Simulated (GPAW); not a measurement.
Consider SnS (Fm-3m).

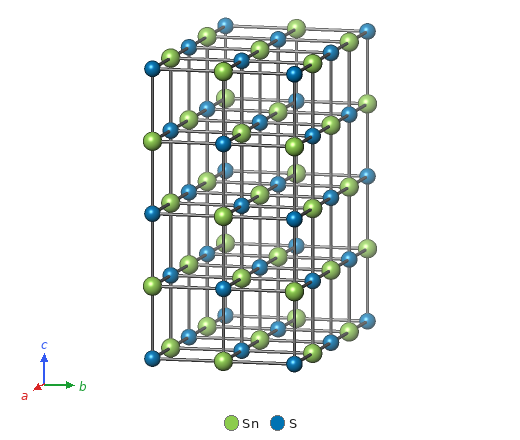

The structure (tin green, sulfur blue). 2×1×2 conventional cells are drawn. Some periodic images of atoms are drawn too.

```
Sn S
1.0
     0.00000    2.90000    2.90000
     2.90000    0.00000    2.90000
     2.90000    2.90000    0.00000
Sn S
1 1
Direct
  0.50000 0.50000 0.50000
  0.00000 0.00000 0.00000
```

Absorber: atom 2, with 6 Sn at 2.90 Å (octahedral, site symmetry m-3m). Method: GPAW, LDA, full core hole (charged cell), 8-atom cell with 5.8 Å between holes, 4×4×4 k points, dipole transitions, Gaussian full width 0.9 eV up to 4 eV, rising linearly to 3.5 eV at 25 eV.

Predict the near-edge structure at the S K edge.

Main maxima up to 24 eV above the zero (height): 2.7 eV (4.39), 11.7 eV (1.13) and 21.9 eV (1.17). A K edge sees empty p states on the absorber. The total-energy difference plus the lowest empty eigenvalue puts the zero at 2473.49 eV. One term is added: -16.82 eV, since the hole is spin-paired here and a spin-polarised one costs that much less in the free atom (computed apart). The photon energy is then 2456.67 eV. The functional and the charged cell's background leave an error in such absolute values: in the free atom LDA prices this hole 9.1 eV below PBE (computed apart), and PBE is itself good to a few eV.

The S K spectrum (energy from the lowest empty level; intensity scaled to a mean of 1 over the first 20 eV):

```csv
E (eV),intensity
-2.0,0.00
-0.5,0.03
1.0,0.77
2.5,4.17
4.0,1.06
5.5,0.10
7.0,0.16
8.5,0.22
10.0,0.63
11.5,1.12
13.0,1.07
14.5,0.94
16.0,0.93
17.5,1.04
19.0,1.07
20.5,1.07
22.0,1.17
23.5,1.06
25.0,0.91
26.5,0.88
28.0,0.94
29.5,0.94
31.0,0.79
```

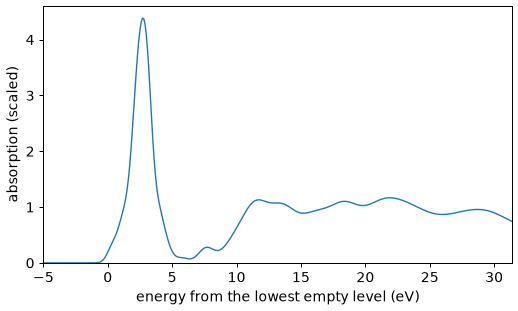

The S K edge.

The holes are only 5.8 Å apart, so the shape is probably not converged with cell size; no larger cell was run here. The mesh is coarse (0.27 Å⁻¹ between points), so small maxima may be mesh ripples. Lifetime broadening is put in by hand, and intensities beyond about 20 eV depend on it and on the partial waves. The structure is a published determination, not relaxed.

Wall times of the underlying runs (GPAW, LDA, SnS, cutoff 430 eV), all on 4 MPI ranks of Arm Neoverse V1, shared host:

| run | atoms | k-mesh | spectrum's k-mesh | empty bands | core hole | wall time |
| --- | --- | --- | --- | --- | --- | --- |
| SCF | 2 | 7×7×7 | – | – | – | 3.5 s |
| core-level spectrum | 8 | 3×3×3 | 4×4×4 | 119 | FCH | 41 s |

[Banner, clock and machine lines of the logs are left out without a mark of their own.]

[Logs are printed without paths, hosts, clocks, repeated set-up lines and the standing remarks that a program may print on its own settings, such as how far it seeks lower states.]

[Hosts, paths, dates, database ids (printed as entryN), source tags and the programs' standing remarks are cut or masked in the printed files.]

[Lists of maxima count a maximum above −3 eV only where it reaches 4 % of the highest in the window and stands out from its surroundings by 2 % of it (1.5 % where it reaches 55 %); shoulders and weaker maxima are passed over, and of the rest the first, up to two pre-edge ones and the few strongest are named.]
